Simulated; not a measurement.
## TiO2 (I4_1/amd): Ti_i (4-fold void), q = 0

One charge state (0) of a self-interstitial in TiO2 (I4_1/amd), run in a cell of 96 host atoms with 1 Ti put in.

Program: an electronic-structure code. Level of theory: plane-wave PAW DFT, r2SCAN; relaxation and single points of a defect supercell. Results are calculated unless marked as measured.

## 1. Set-up

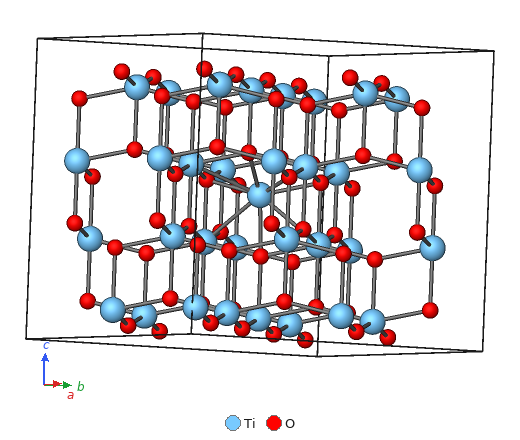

The cell as given, slightly off an axis (titanium blue, oxygen red).

The cell holds 97 atoms: 33 Ti and 64 O. Its edges and angles: a = 10.684 Å, b = 10.684 Å, c = 9.593 Å, α = 90.0°, β = 90.0°, γ = 90.0°. It derives from TiO2 (space group I4_1/amd). Nearest the centre at fractional (0.525, 0.475, 0.410): Ti97 at 0.00 Å, O85 at 1.98 Å, O66 at 1.98 Å, O81 at 1.98 Å, O12 at 1.98 Å, Ti77 at 2.46 Å, Ti8 at 2.46 Å, Ti75 at 2.57 Å.

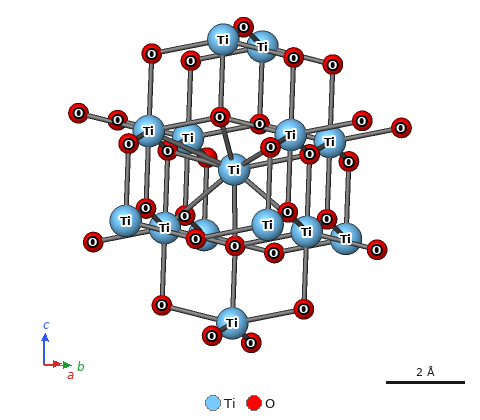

The atoms within 5 Å of the centre.

Known beforehand: the electronic dielectric constant, (6.86, 6.86, 6.30), and the static one, (65.68, 65.68, 30.22), computed on the host (DFPT, PBEsol, on the r2SCAN cell), and a cell off the functional's own equilibrium shifts the ionic part.

The cell's shortest repeat is 9.6 Å.

The run is spin-polarised, with the moment locked to 2 μB.

## 2. Geometry, r2SCAN

Each atom starts 0.05 Å or so off its site in a random direction: a symmetric start keeps its symmetry, and would miss off-centre moves and Jahn–Teller distortions. Forces are taken at one point at (¼, ¼, ¼). The moment is locked at 2 μB to get this spin state; other moments, where tried, are runs of their own.

q0_M2.relax/input.yaml reads:

```yaml
crystal:
  lattice:
    - [3.77722781, 3.77722781, 0.0]
    - [-3.77722781, 3.77722781, 0.0]
    - [0.0, 0.0, 9.59309384]
  atoms:
    - { symbol: Ti, position: [0.0, 0.0, 0.0] }
    - { symbol: Ti, position: [0.0, 0.5, 0.5] }
    - { symbol: Ti, position: [0.5, 0.0, 0.5] }
    - { symbol: Ti, position: [0.5, 0.5, 0.0] }
    - { symbol: Ti, position: [0.25, 0.25, 0.25] }
    - { symbol: Ti, position: [0.25, 0.75, 0.75] }
    - { symbol: Ti, position: [0.75, 0.25, 0.75] }
    - { symbol: Ti, position: [0.75, 0.75, 0.25] }
    - { symbol: O, position: [0.25, 0.25, 0.45716038] }
    - { symbol: O, position: [0.25, 0.75, 0.95716038] }
    - { symbol: O, position: [0.75, 0.25, 0.95716038] }
    - { symbol: O, position: [0.75, 0.75, 0.45716038] }
    - { symbol: O, position: [0.0, 0.0, 0.20716038] }
    - { symbol: O, position: [0.0, 0.5, 0.70716038] }
    - { symbol: O, position: [0.5, 0.0, 0.70716038] }
    - { symbol: O, position: [0.5, 0.5, 0.20716038] }
    - { symbol: O, position: [0.25, 0.25, 0.04283962] }
    - { symbol: O, position: [0.25, 0.75, 0.54283962] }
    - { symbol: O, position: [0.75, 0.25, 0.54283962] }
    - { symbol: O, position: [0.75, 0.75, 0.04283962] }
    - { symbol: O, position: [0.0, 0.0, 0.79283962] }
    - { symbol: O, position: [0.0, 0.5, 0.29283962] }
    - { symbol: O, position: [0.5, 0.0, 0.29283962] }
    - { symbol: O, position: [0.5, 0.5, 0.79283962] }
  supercell: [2, 2, 1]
  defects:
    - { interstitial: { symbol: Ti, position: [0.525047, 0.474953, 0.409533] } }
basis:
  ecutwfc: 500
  xc_grid: 2
hamiltonian:
  xc: r2scan
  pseudopotentials: { kind: paw, paw: { folder: soft_1 } }
kpoints:
  mp_grid: { grid: [1, 1, 1], shift: [0.25, 0.25, 0.25] }
magnetization:
  spin_polarized: true
  initial_magnetization: 2
  spin_locking: { lock_magnetization: hard }
scf:
  occupations: { method: fixed }
  max_iter: 80
output:
  forces: true
  charged_corrections: { epsilon: [6.86, 6.86, 6.3], static_epsilon: [65.68, 65.68, 30.22] }
relax:
  f_tol: 0.02
  max_steps: 80
  random_displacement: { amplitude: 0.05, seed: 8094 }
checkpoint:
  write: "../q0_M2.relax.run"
  compress: false
  write_wavefunctions: true
  write_every: 100000
```

Run with:

```bash
dft run input.yaml --threads 32 --pin off --max-ram 56524MiB --backend cuda --events-out ev --progress --plain --runs-dir out --max-vram 78GiB
```

The program printed:

```text
[... repeated set-up lines and file paths are left out, and long positions are rounded to six places ...]
Warning: This run holds its total moment fixed (magnetization.spin_locking.lock_magnetization: hard) and mixes its density by anderson or broyden (scf.mixing.algorithm, typed or taken by auto). Slabs  [...]
Engine: dft, aarch64-unknown-linux-gnu
[...]
Pseudopotential: Ti, paw, valence charge 12, recommended cutoff 500 eV (meta_gga), soft_1/Ti.paw
Pseudopotential: O, paw, valence charge 6, recommended cutoff 500 eV (meta_gga), soft_1/O.paw
Functional definition: r2SCAN
[...]
Crystal: 97 atoms, lattice volume = 1094.952 Å³
Basis set: ecut = 500 eV, 27819 PW (Γ), exchange–correlation on 160×160×144 points (8 copies of the dense FFT grid, shifted against one another)
[...]
SCF iter   2: F=—  HF=-119185.250732 eV  |F-HF|=—  |Δ(HF+E_count)|=    8.91e0  Δρ=3.67e-2 (↑3.67e-2 ↓2.84e-2)  dr2=5.20e1  dr2_τ=1.56e0  dr2_m=9.14e-1  M=2.000 μB ∫|m|=2.358 μB  β_m=1.20  ethr=3.10e-3 [...]
[...]
SCF iter  21: F=-119182.842384 eV  HF=-119182.842384 eV  |F-HF|=4.20e-7  |Δ(HF+E_count)|=   2.01e-6  Δρ=6.88e-6 (↑6.88e-6 ↓5.40e-6)  dr2=8.29e-7  dr2_τ=1.29e-8  dr2_m=2.85e-8  M=2.000 μB ∫|m|=2.276 μB [...]
SCF 1 converged in 21 iterations: F = -119182.842384 eV  dr2 = 8.29e-7
[...]
relax step   1: F+E_penalty+E_count = -119182.84238450 eV  Δ(F+E_penalty+E_count) = +0.000e0 eV  max|allowed force component| = 3.734e0 eV/Å  Δτ_max = 0.0000 Å  (21 SCF iters, dr2 threshold 1.00e-5 eV [...]
[... the SCF cycles and remarks between the steps are left out from here to the last step ...]
relax step   9: F+E_penalty+E_count = -119188.23446646 eV  Δ(F+E_penalty+E_count) = -2.436e-4 eV  max|allowed force component| = 2.077e-2 eV/Å  Δτ_max = 0.0064 Å  (9 SCF iters, accepted)
[...]
relax step  10: F+E_penalty+E_count = -119188.23459333 eV  Δ(F+E_penalty+E_count) = -1.269e-4 eV  max|allowed force component| = 1.325e-2 eV/Å  Δτ_max = 0.0037 Å  (8 SCF iters, accepted)
[...]
SCF converged after 2 iterations
[...]
```

It took 17 s on 1 × NVIDIA GB200 with 32 threads of Arm Neoverse V2, shared host; peak memory 3.1 GiB; 60 s of CPU time.

Step by step:

```
step  energy less that of the first step (eV)  largest force component (eV/Å)
   1                                   0.0000                          3.7344
   2                                  -3.3908                          2.2264
   3                                  -4.8221                          0.6940
   4                                  -5.1250                          0.7214
   5                                  -5.2919                          0.9051
   6                                  -5.3696                          0.2816
   7                                  -5.3897                          0.0857
   8                                  -5.3918                          0.0287
   9                                  -5.3921                          0.0208
  10                                  -5.3922                          0.0132
```

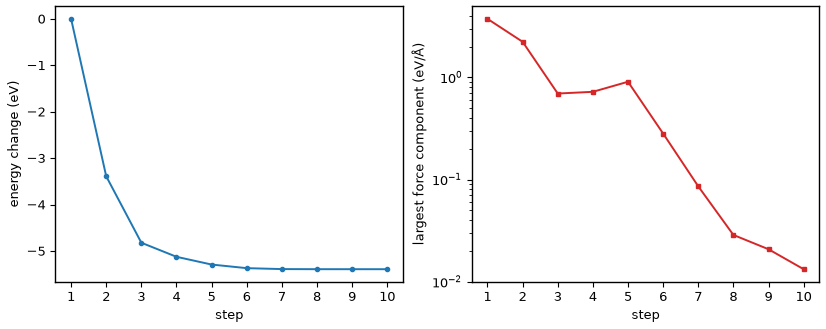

Energy and largest force along the relaxation.

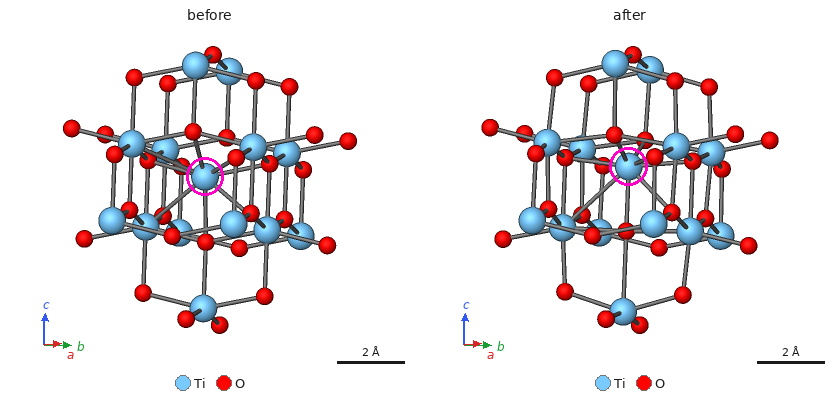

Before and after: the atoms that start within 5 Å of the centre. Ti97, which moves most, is ringed if it is among them.

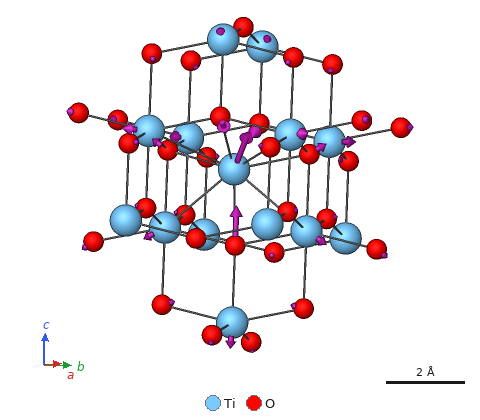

Displacements in the relaxation from the typed sites near the centre, exaggerated, the mean shift taken out; the longest in the cell stands for 0.49 Å.

The atoms that moved most (Å, from the sites as typed, ahead of the random displacement, the mean shift of all atoms taken out):

```
atom      dx      dy      dz  length
Ti97  -0.376   0.001   0.306   0.485
 O85   0.003   0.000   0.307   0.307
 O43   0.171   0.000  -0.104   0.200
 O66  -0.164   0.000  -0.105   0.195
Ti50   0.091  -0.124   0.007   0.154
Ti27  -0.084  -0.125   0.008   0.151
Ti75   0.089   0.119   0.005   0.149
Ti74  -0.082   0.120   0.006   0.146
```

The largest force component ends at 0.0132 eV/Å, within the tolerance of 0.02 eV/Å. The energy fell by 5.39 eV, counted from the randomly displaced start.

Neighbours of Ti97 at the end:

```
atom  distance (Å)
 O43         1.927
 O66         1.928
 O85         1.941
 O12         1.996
 O81         1.997
 Ti8         2.744
Ti77         2.746
Ti74         2.871
Ti75         2.872
Ti27         2.878
Ti50         2.879
```

## 3. Single point

The relaxed structure is kept and the sampling changed to a 2×2×2 shifted mesh. This run also reports how far each state near the gap is spread, and the spin density at the nuclei.

The sampling is now a 2×2×2 shifted mesh.

q0_M2.point/input.yaml reads:

```yaml
crystal:
  checkpoint: "../q0_M2.relax.run"
  host: checkpoint
basis:
  ecutwfc: 500
  xc_grid: 2
hamiltonian:
  xc: r2scan
  pseudopotentials: { kind: paw, paw: { folder: soft_1 } }
kpoints:
  mp_grid: { grid: [2, 2, 2], shift: [0.5, 0.5, 0.5] }
magnetization:
  spin_polarized: true
  initial_magnetization: 2
  spin_locking: { lock_magnetization: hard }
scf:
  occupations: { method: fermi_dirac, width: 0.01 }
  max_iter: 80
output:
  forces: true
  eigenvalues: true
  charged_corrections:
    epsilon: [6.86, 6.86, 6.3]
    static_epsilon: [65.68, 65.68, 30.22]
    defect_position: [0.525047, 0.474953, 0.409533]
  eigenstates: { localisation: true }
  populations: true
  efg: {}
  band_densities: [{ bands: [v1, v1] }, { bands: [c1, c1] }]
  write_density: true
  write_potential: true
  volumetric_format: npy
checkpoint:
  read: "../q0_M2.relax.run"
  write: "../q0_M2.point.run"
  compress: false
  write_wavefunctions: false
  write_every: 100000
```

The program printed:

```text
[...]
crystal.checkpoint: the structure is that of <dir>, a `relax` run, at its step 10: its result, under r2scan at a charge of 0 e; 97 atoms read, 0 with a starting moment; crystal.structure_sha256 for th [...]
[...]
Crystal: 97 atoms, lattice volume = 1094.952 Å³
Basis set: ecut = 500 eV, 27819 PW (Γ), exchange–correlation on 160×160×144 points (8 copies of the dense FFT grid, shifted against one another)
Bands: 488, of which v1, the nominal top of the filled ones, is band 390 counted from 1 (389 counted from 0)
[...]
k-points: 4 of 8 (time reversal used)
[...]
SCF iter   1: F=—  HF=-119188.170365 eV  |F-HF|=—  |Δ(HF+E_count)|=         —  Δρ=8.49e-4 (↑8.49e-4 ↓4.13e-4)  dr2=1.80e-2  dr2_τ=2.26e-4  dr2_m=2.41e-3  M=2.000 μB ∫|m|=2.734 μB  β_m=1.20  ethr=2.39e [...]
[...]
SCF 1 converged in 12 iterations: F = -119188.180366 eV  dr2 = 1.56e-8
[...]
SCF converged after 12 iterations
[...]
--- Löwdin populations: 97 sites ---
[...]
spilling = 0.003230 (of n_electrons = 780.000000)
--- Band densities, each state counted as filled ---
[...]
```

Wall time 14 s (1 × NVIDIA GB200 with 32 threads); peak memory 3.8 GiB; 3.3 min of CPU time.

Under r2SCAN at a 2×2×2 shifted mesh the largest force component on this structure is 0.08 eV/Å.

States next to the filling edge at the first k-point, on the run's own zero (eigenstates.tsv). The participation number counts the atoms that a state is spread over, of 97; bands count from 0.

```
spin  band  energy (eV)  occupation  participation  largest share on  share
down   383        6.820        1.00           34.8               O85   0.07
down   384        6.835        1.00           41.0               O65   0.04
down   385        6.868        1.00           37.9               O17   0.05
down   386        6.969        1.00           25.5               O21   0.07
down   387        7.011        1.00           36.3               O47   0.04
down   388       10.078        1.00           36.0              Ti50   0.05
down   389       10.189        0.01           34.8              Ti31   0.05
down   390       10.468        0.00           37.6               Ti5   0.06
down   391       10.493        0.00           13.5               Ti8   0.15
down   392       10.531        0.00           28.4              Ti74   0.07
down   393       10.613        0.00           30.3              Ti73   0.08
  up   385        6.873        1.00           38.2               O17   0.05
  up   386        6.968        1.00           25.3               O21   0.07
  up   387        7.018        1.00           36.5               O17   0.04
  up   388        9.644        1.00            5.5              Ti97   0.32
  up   389        9.905        1.00           14.5              Ti97   0.20
  up   390       10.048        1.00           27.2              Ti76   0.06
  up   391       10.342        0.00           40.6              Ti97   0.05
  up   392       10.410        0.00           37.1              Ti77   0.07
  up   393       10.509        0.00           23.7              Ti73   0.13
  up   394       10.565        0.00           27.0              Ti28   0.07
  up   395       10.574        0.00           34.8              Ti73   0.07
```

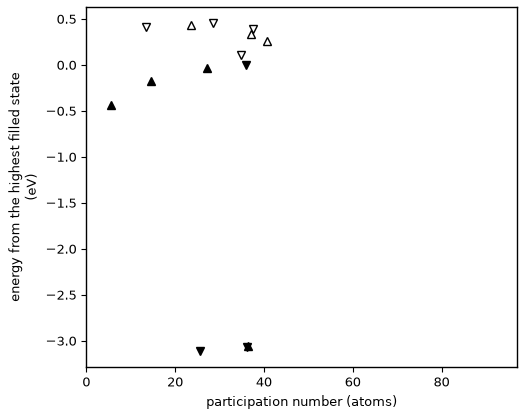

States next to the filling edge at the first k-point: energy against spread. Filled marks are occupied, open marks empty; triangles up and down are the spins.

Under r2SCAN at the first k-point of a 2×2×2 shifted mesh, the highest filled state is spin down, spread over 36 of 97 atoms, and the lowest empty one, 0.11 eV above it, is spin down, spread over 35 of 97 atoms.

The largest moments in the atoms' spheres: Ti97 0.44, Ti8 0.17, Ti77 0.16, Ti73 0.06, Ti76 0.06, Ti1 0.05 μB.

Contact couplings A = (2/3) μ0 ge μB gN μN ρs / (2S h), for each element's most abundant magnetic isotope:

```
atom  isotope  distance from the centre (Å)  contact spin density (e/Å³)  A (MHz)
Ti97     47Ti                          0.48                       -0.610     11.4
 Ti8     47Ti                          2.57                       -0.273      5.1
Ti77     47Ti                          2.58                       -0.270      5.1
 O85      17O                          1.68                      -0.0875      3.9
Ti73     47Ti                          4.08                       -0.112      2.1
 Ti1     47Ti                          8.19                      -0.0834      1.6
Ti52     47Ti                          5.21                      -0.0793      1.5
Ti25     47Ti                          6.42                      -0.0790      1.5
Ti49     47Ti                          6.42                      -0.0790      1.5
Ti28     47Ti                          5.74                      -0.0790      1.5
```

From the caveats of place-levels on the r2SCAN run of this state at a 2×2×2 shifted mesh, each cut to its opening words:

- charge 0 (2 μB): a band-filling correction moves a carrier to the host's band edge, which changes its energy by -1.004 eV
- charge 0 (2 μB): its displacements don't fall off away from the defect: farther atoms stand 0.019 Å off the host's places
- charge 0 (2 μB): flagged: stability check not made

## 4. Outcome

* charge: 0
* total moment: 2.00 μB, locked in the input
* energy gained in the first finished relaxation of this state as set up: 5.39 eV, from the start as set up
* largest displacement from the places given at the start: 0.49 Å
* neighbours of Ti97: O 1.93, O 1.93, O 1.94, O 2.00, O 2.00, Ti 2.74, Ti 2.75 Å
* highest filled state at the first k-point: spin down, spread over 36 of 97 atoms
* lowest empty state at the first k-point: 0.11 eV above it, spin down, spread over 35 of 97 atoms
* largest moment in an atom's sphere: 0.44 μB on Ti97

What this shows: At charge 0 the cell relaxes by 5.39 eV from its start (a figure that depends in part on that start) in its first finished relaxation; after the last one (r2SCAN) atoms stand up to 0.49 Å from the places given at the start; at the first k-point the highest filled state is spread over 36 of 97 atoms and the lowest empty one lies 0.11 eV above it. place-levels (r2SCAN) holds charge 0 at 2 μB (lowest) and 0 μB (0.16 eV over the lowest), and puts (+1/0) at 2.57 eV (with band filling) (no change of the lowest state) above the valence top, with a gap of 2.54 eV. The energy fell by 5.392 eV from the randomly displaced start; against the sites as typed, Ti97 ends farthest off, by 0.49 Å, once the mean shift is taken out. Under r2SCAN at a 2×2×2 shifted mesh, the place-levels run that reads this state adds a band-filling term of -1.00 eV, which it does where it finds carriers beyond a band edge of the host. Keep in mind: r2SCAN makes the gap too small and tends to spread out bound carriers.

[Logs are printed without paths, hosts, clocks, repeated set-up lines and the standing remarks that a program may print on its own settings, such as how far it seeks lower states.]

[Hosts, paths, dates, database ids (printed as entryN), source tags and the programs' standing remarks are cut or masked in the printed files.]

[A defect's name tells the site on which it was built; relaxed atoms can leave that site.]

[For some hosts the program warned that the k-mesh of the response run may be too coarse for force constants and the static dielectric constant; such warnings are not shown here.]
